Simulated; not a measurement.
## C4H11Cl3GaN: molecular dynamics (part 1 of 2)

The run: molecular dynamics of C4H11Cl3GaN (Ga(NH2tBu)Cl3). Method and program: RKS BLYP-d4/6-31G*.

The geometry comes from this level: PBE-D4/def2-SVP. Figures and captions count atoms from 1; the log counts them from 0 in places.

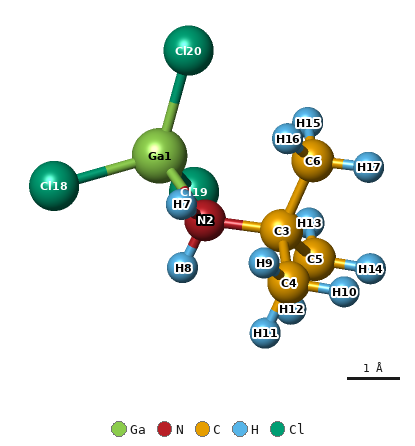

Figure 1. The structure as given in the input (ball-and-stick view, seen at a tilt; atoms are numbered from 1 in the order of the input). Sticks mark near contacts.

## Input file
```yaml
crystal:
  periodic: [false, false, false]
  atoms:
    - {symbol: Ga, position_ang: [1.123673, -0.107594, -2.370471]}
    - {symbol: N, position_ang: [0.996114, -0.040997, -0.285332]}
    - {symbol: C, position_ang: [-0.258262, 0.025686, 0.557097]}
    - {symbol: C, position_ang: [0.169328, 0.038587, 2.033419]}
    - {symbol: C, position_ang: [-1.008424, 1.313816, 0.201143]}
    - {symbol: C, position_ang: [-1.108082, -1.212527, 0.251730]}
    - {symbol: H, position_ang: [1.549139, -0.869225, -0.008107]}
    - {symbol: H, position_ang: [1.607599, 0.759682, -0.053462]}
    - {symbol: H, position_ang: [0.732253, -0.880054, 2.300307]}
    - {symbol: H, position_ang: [-0.720624, 0.088659, 2.691071]}
    - {symbol: H, position_ang: [0.805695, 0.918525, 2.262981]}
    - {symbol: H, position_ang: [-0.383311, 2.211183, 0.388601]}
    - {symbol: H, position_ang: [-1.306600, 1.330009, -0.864351]}
    - {symbol: H, position_ang: [-1.918307, 1.398601, 0.826374]}
    - {symbol: H, position_ang: [-1.416498, -1.243774, -0.810513]}
    - {symbol: H, position_ang: [-0.551920, -2.148178, 0.466857]}
    - {symbol: H, position_ang: [-2.016648, -1.204893, 0.884448]}
    - {symbol: Cl, position_ang: [3.314882, -0.142077, -2.372181]}
    - {symbol: Cl, position_ang: [0.224118, 1.731804, -3.117049]}
    - {symbol: Cl, position_ang: [0.165894, -1.967223, -2.982521]}
basis:
  gaussian: {orbitals: "6-31G*"}
hamiltonian: {xc: {name: BLYP}, dispersion: d4}
md: {timestep: 0.5 fs, n_steps: 15, ensemble: nvt_nose_hoover, temperature: 500, initial_velocities: maxwell_boltzmann, seed: 336}
scf: {omitted_lower_state_checks: [starts]}
```

Machine: 2 CPU threads, shared host.

Launched with:
```bash
dft run in.yaml --threads 2 --pin off --events-out ev --progress --plain --max-ram 32768MiB --backend cuda --devices 0, --max-vram 18GiB
```

## Log
```
Functional definition: BLYP
  name "BLYP"
  cite "Becke, Phys. Rev. A 38, 3098 (1988) doi:10.1103/PhysRevA.38.3098"
  cite "Lee, Yang & Parr, Phys. Rev. B 37, 785 (1988) doi:10.1103/PhysRevB.37.785"
  parameter beta = 0.0042
  parameter a = 0.04918
  parameter b = 0.132
  parameter c = 0.2533
  parameter d = 0.349
  exchange = b88_x(beta = beta)
  correlation = lyp_c(a = a, b = b, c = c, d = d)
these checks for a lower state are left out or cut short: starts
2409 factors; their error is unknown
mean field evaluation 1: about -95742.2680 eV, gradient 8.7e1 eV
mean field evaluation 2: about -95714.9054 eV, gradient 1.4e2 eV
mean field evaluation 4: about -95758.4472 eV, gradient 7.6e0 eV
mean field evaluation 8: about -95758.5830 eV, gradient 2.6e-1 eV
mean field evaluation 16: about -95758.4681 eV, gradient 2.9e-3 eV
mean field -95758.46809401 eV, -3519.0587950340 hartree, gradient 4.4e-5 eV, S^2 0.000000; 0 other end points of the search recorded, 0 dependent functions left out
the calculation of the forces begins
reference -95758.46853769 eV, -3519.0588113389 hartree; 62, 62 occupied and 127, 127 virtual orbitals, 2409 factors
md step     0: t =     0.00 fs  T =   500.0 K  F+E_penalty+E_count = -95759.92642485 eV  E_kin = 1.163340 eV  conserved = -95758.76308486 eV  (29 SCF iters)
these checks for a lower state are left out or cut short: starts, cluster_reference, orbital_swaps, neighbouring_geometries, increment
2409 factors; their error is unknown
mean field -95758.44558785 eV, -3519.0579679479 hartree, gradient 2.1e-5 eV, S^2 0.000000; 0 other end points of the search recorded, 0 dependent functions left out
[... from here on the field's lines of each further geometry are left out, up to the last ...]
md step     1: t =     0.50 fs  T =   490.6 K  F+E_penalty+E_count = -95759.90460378 eV  E_kin = 1.141562 eV  conserved = -95758.76304154 eV  (31 SCF iters, 3 dispersion substeps)
md step     2: t =     1.00 fs  T =   456.2 K  F+E_penalty+E_count = -95759.82333212 eV  E_kin = 1.061444 eV  conserved = -95758.76188928 eV  (31 SCF iters, 3 dispersion substeps)
md step     3: t =     1.50 fs  T =   404.8 K  F+E_penalty+E_count = -95759.70179081 eV  E_kin = 0.941943 eV  conserved = -95758.75985535 eV  (31 SCF iters, 3 dispersion substeps)
md step     4: t =     2.00 fs  T =   350.1 K  F+E_penalty+E_count = -95759.57227364 eV  E_kin = 0.814592 eV  conserved = -95758.75770294 eV  (31 SCF iters, 3 dispersion substeps)
md step     5: t =     2.50 fs  T =   306.0 K  F+E_penalty+E_count = -95759.46829235 eV  E_kin = 0.711916 eV  conserved = -95758.75641990 eV  (31 SCF iters, 3 dispersion substeps)
md step     6: t =     3.00 fs  T =   280.8 K  F+E_penalty+E_count = -95759.40975077 eV  E_kin = 0.653262 eV  conserved = -95758.75656657 eV  (31 SCF iters, 3 dispersion substeps)
md step     7: t =     3.50 fs  T =   273.7 K  F+E_penalty+E_count = -95759.39462379 eV  E_kin = 0.636881 eV  conserved = -95758.75786607 eV  (31 SCF iters, 3 dispersion substeps)
md step     8: t =     4.00 fs  T =   276.6 K  F+E_penalty+E_count = -95759.40294402 eV  E_kin = 0.643656 eV  conserved = -95758.75947140 eV  (31 SCF iters, 3 dispersion substeps)
md step     9: t =     4.50 fs  T =   278.9 K  F+E_penalty+E_count = -95759.40935136 eV  E_kin = 0.649008 eV  conserved = -95758.76060225 eV  (31 SCF iters, 3 dispersion substeps)
md step    10: t =     5.00 fs  T =   272.7 K  F+E_penalty+E_count = -95759.39514325 eV  E_kin = 0.634568 eV  conserved = -95758.76092299 eV  (31 SCF iters, 3 dispersion substeps)
md step    11: t =     5.50 fs  T =   255.3 K  F+E_penalty+E_count = -95759.35398771 eV  E_kin = 0.593937 eV  conserved = -95758.76049723 eV  (31 SCF iters, 3 dispersion substeps)
md step    12: t =     6.00 fs  T =   228.8 K  F+E_penalty+E_count = -95759.29144519 eV  E_kin = 0.532415 eV  conserved = -95758.75958110 eV  (31 SCF iters, 3 dispersion substeps)
md step    13: t =     6.50 fs  T =   199.2 K  F+E_penalty+E_count = -95759.22125263 eV  E_kin = 0.463452 eV  conserved = -95758.75845682 eV  (31 SCF iters, 3 dispersion substeps)
md step    14: t =     7.00 fs  T =   173.7 K  F+E_penalty+E_count = -95759.16083658 eV  E_kin = 0.404210 eV  conserved = -95758.75738810 eV  (31 SCF iters, 3 dispersion substeps)
the calculation of the forces begins
reference -95757.66827840 eV, -3519.0294023525 hartree; 62, 62 occupied and 127, 127 virtual orbitals, 2409 factors
these checks for a lower state are left out or cut short: starts
2409 factors; their error is unknown
mean field -95757.66783602 eV, -3519.0293860954 hartree, gradient 3.2e-5 eV, S^2 0.000000; 0 other end points of the search recorded, 0 dependent functions left out
the calculation of the forces begins
reference -95757.66827840 eV, -3519.0294023524 hartree; 62, 62 occupied and 127, 127 virtual orbitals, 2409 factors
md step    15: t =     7.50 fs  T =   159.5 K  F+E_penalty+E_count = -95759.12694933 eV  E_kin = 0.371193 eV  conserved = -95758.75662543 eV  (13 SCF iters, 3 dispersion substeps)
```

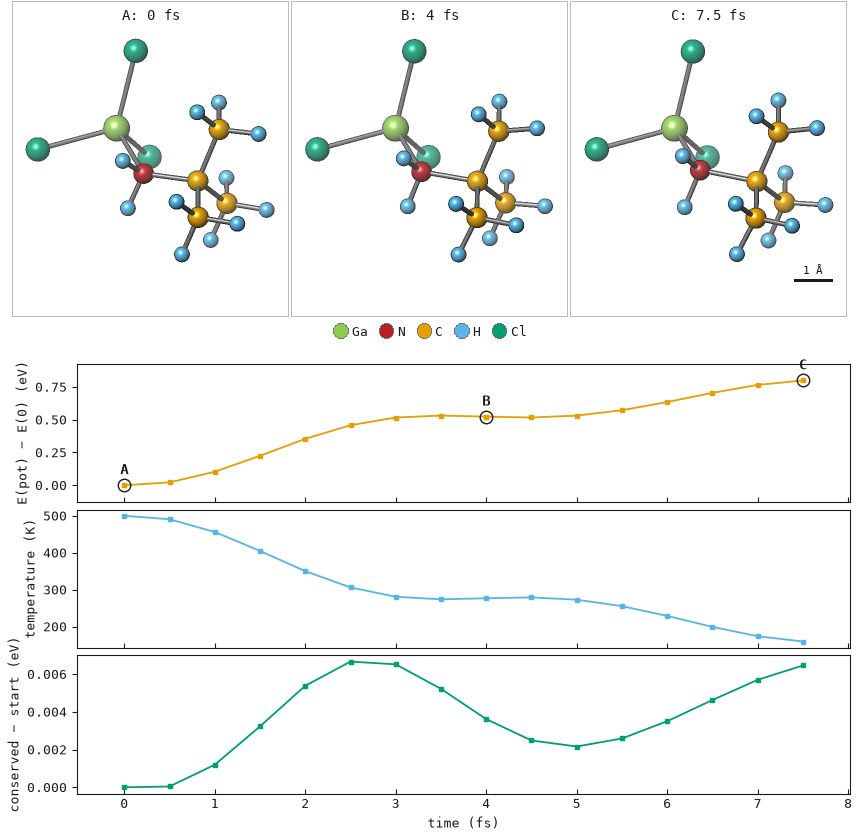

Figure 2. Frames of the molecular dynamics (ball-and-stick, seen at a tilt) above the curves, on which the letters mark them. The trajectory kept here has 16 frames over 7.5 fs. The temperature starts at 500 K, ranges from 160 to 500 K and averages 231 K over the second half. The potential energy ends 0.799 eV above its first value. The conserved quantity stays within 0.0067 eV. After an unweighted best fit of the last frame on the first, the root-mean-square displacement is 0.09 Å, and H17 has moved furthest (0.16 Å).

```
Total energy: -95759.12739170 eV, -3519.0830237773 hartree
Atom 0 at     1.128498    -0.117185    -2.360025 Å, force    -0.424083     0.443643    -0.697422 eV/Å
Atom 1 at     1.002413    -0.099904    -0.369783 Å, force     0.296191     1.092240     2.550408 eV/Å
Atom 2 at    -0.287233     0.071421     0.534214 Å, force     1.115999    -1.817178     1.397458 eV/Å
Atom 3 at     0.185598     0.047686     2.051415 Å, force     1.177801     0.279932    -1.030850 eV/Å
Atom 4 at    -1.008623     1.296205     0.176624 Å, force    -1.371904     1.808764    -1.831360 eV/Å
Atom 5 at    -1.112964    -1.165396     0.312415 Å, force    -1.070517    -2.981449    -0.887758 eV/Å
Atom 6 at     1.472446    -0.986817    -0.034309 Å, force    -0.170986     0.977447    -0.329221 eV/Å
Atom 7 at     1.628959     0.737667    -0.081672 Å, force    -0.651542    -1.582535    -0.485560 eV/Å
Atom 8 at     0.720026    -0.846678     2.357404 Å, force     0.281530    -0.849907    -0.463657 eV/Å
Atom 9 at    -0.611525     0.077917     2.749941 Å, force    -1.451103     0.398846     0.595559 eV/Å
Atom 10 at     0.897021     0.838394     2.317100 Å, force    -0.067257     0.583212    -0.208813 eV/Å
Atom 11 at    -0.371483     2.216591     0.399132 Å, force    -0.945073    -0.665417    -0.459464 eV/Å
Atom 12 at    -1.370094     1.246221    -0.947170 Å, force     0.965740     0.427516     1.837525 eV/Å
Atom 13 at    -1.976505     1.315315     0.737401 Å, force     0.624721     0.292890     0.077923 eV/Å
Atom 14 at    -1.449997    -1.355015    -0.740088 Å, force     0.485843     0.520738     0.318746 eV/Å
Atom 15 at    -0.547370    -2.094398     0.578186 Å, force     0.211062     0.416541    -0.232615 eV/Å
Atom 16 at    -2.053766    -1.385846     0.875714 Å, force     0.379766     1.207252     0.303014 eV/Å
Atom 17 at     3.287101    -0.141200    -2.368253 Å, force     0.891205     0.002231    -0.136081 eV/Å
Atom 18 at     0.224256     1.743540    -3.113436 Å, force     0.024744     0.026205    -0.061466 eV/Å
Atom 19 at     0.188808    -1.949298    -2.991459 Å, force    -0.302136    -0.580970    -0.256367 eV/Å
Dipole moment:    -0.394687    -0.009778     1.606222 e Å
Checks for a lower state left out: starts
```

## Trajectory as extended XYZ (Å, eV, eV/Å), 11 of the 16 frames kept, from step=0 to step=15
```
20
Properties=species:S:1:pos:R:3:forces:R:3 step=0 time_fs=0.0 energy=-95759.92642 temperature=500.0
Ga    1.1237   -0.1076   -2.3705   -0.0895   0.0048   0.0426
N     0.9961   -0.0410   -0.2853    0.4328  -0.0125  -0.0327
C    -0.2583    0.0257    0.5571   -0.2164   0.0132   0.1218
C     0.1693    0.0386    2.0334    0.1165   0.0039   0.4258
C    -1.0084    1.3138    0.2011   -0.1918   0.3639  -0.1657
C    -1.1081   -1.2125    0.2517   -0.2218  -0.3575  -0.1487
H     1.5491   -0.8692   -0.0081   -0.0571   0.0058  -0.0064
H     1.6076    0.7597   -0.0535   -0.0609  -0.0039  -0.0038
H     0.7323   -0.8801    2.3003   -0.0857   0.1556  -0.0345
H    -0.7206    0.0887    2.6911    0.1503  -0.0090  -0.1141
H     0.8057    0.9185    2.2630   -0.0977  -0.1502  -0.0279
H    -0.3833    2.2112    0.3886   -0.1063  -0.1439  -0.0236
H    -1.3066    1.3300   -0.8644    0.0229  -0.0044   0.2573
H    -1.9183    1.3986    0.8264    0.1531  -0.0153  -0.1084
H    -1.4165   -1.2438   -0.8105    0.0294   0.0127   0.2513
H    -0.5519   -2.1482    0.4669   -0.0996   0.1525  -0.0289
H    -2.0166   -1.2049    0.8844    0.1522   0.0012  -0.1072
Cl    3.3149   -0.1421   -2.3722    0.3371  -0.0062  -0.0526
Cl    0.2241    1.7318   -3.1170   -0.0804   0.2169  -0.1304
Cl    0.1659   -1.9672   -2.9825   -0.0870  -0.2276  -0.1139
20
Properties=species:S:1:pos:R:3:forces:R:3 step=2 time_fs=1.0 energy=-95759.82333 temperature=456.2
Ga    1.1244   -0.1089   -2.3690   -0.1392   0.0618  -0.0689
N     0.9999   -0.0485   -0.2973   -0.9123  -0.3917  -0.1707
C    -0.2629    0.0344    0.5519   -0.0651  -0.3853   0.3895
C     0.1714    0.0403    2.0327   -0.0607  -0.1612   1.0593
C    -1.0077    1.3121    0.1956   -0.0794  -0.1999   0.8981
C    -1.1071   -1.2028    0.2602   -0.2737  -0.6712  -0.0772
H     1.5261   -0.8729   -0.0162    0.3194  -0.4700   0.1514
H     1.5836    0.7333   -0.0641    0.7796   0.9444   0.2609
H     0.7397   -0.8819    2.3248   -0.2802   0.3486  -0.2989
H    -0.7257    0.0813    2.7255    0.6773   0.0603  -0.6628
H     0.8285    0.9066    2.2759   -0.2639  -0.1486  -0.1054
H    -0.3918    2.1827    0.3886    0.2701   0.5861   0.0750
H    -1.3087    1.3135   -0.8221   -0.2835   0.0655  -1.3393
H    -1.9197    1.3826    0.7980   -0.0979   0.0590   0.2439
H    -1.4241   -1.2668   -0.7838    0.0101   0.1173  -0.2508
H    -0.5688   -2.1363    0.4821    0.2349  -0.0485  -0.0071
H    -2.0189   -1.2526    0.8703   -0.0566   0.3249   0.1906
Cl    3.3107   -0.1420   -2.3716    0.4127  -0.0053  -0.0618
Cl    0.2242    1.7332   -3.1165   -0.0735   0.1863  -0.1004
Cl    0.1691   -1.9645   -2.9836   -0.1179  -0.2727  -0.1255
20
Properties=species:S:1:pos:R:3:forces:R:3 step=3 time_fs=1.5 energy=-95759.70179 temperature=404.8
Ga    1.1248   -0.1096   -2.3682   -0.1633   0.0908  -0.1240
N     1.0016   -0.0524   -0.3034   -1.4874  -0.5539  -0.2197
C    -0.2652    0.0386    0.5495    0.0152  -0.5816   0.5206
C     0.1724    0.0411    2.0327   -0.1016  -0.2247   1.2950
C    -1.0074    1.3111    0.1930   -0.0141  -0.4491   1.4188
C    -1.1067   -1.1981    0.2644   -0.3210  -0.8117  -0.0362
H     1.5155   -0.8761   -0.0198    0.4732  -0.6602   0.2193
H     1.5739    0.7229   -0.0686    1.1390   1.3424   0.3802
H     0.7426   -0.8817    2.3361   -0.3495   0.4009  -0.4154
H    -0.7261    0.0777    2.7406    0.8459   0.0985  -0.8697
H     0.8390    0.9001    2.2821   -0.3295  -0.1284  -0.1400
H    -0.3952    2.1702    0.3888    0.4479   0.9331   0.1213
H    -1.3106    1.3055   -0.8048   -0.4424   0.0905  -2.1151
H    -1.9207    1.3747    0.7845   -0.2196   0.0942   0.4121
H    -1.4278   -1.2780   -0.7710    0.0031   0.1617  -0.4869
H    -0.5766   -2.1305    0.4897    0.3972  -0.1473   0.0056
H    -2.0200   -1.2754    0.8638   -0.1411   0.4741   0.3200
Cl    3.3086   -0.1419   -2.3713    0.4508  -0.0049  -0.0668
Cl    0.2242    1.7340   -3.1162   -0.0695   0.1714  -0.0871
Cl    0.1707   -1.9632   -2.9841   -0.1333  -0.2957  -0.1320
```

Timing: the run behind this (20 atoms in its input) took 21 s on one NVIDIA H100 GPU, with 2 threads of AMD EPYC 7R13. The machine and GPU were shared with other jobs. The program was a development build.
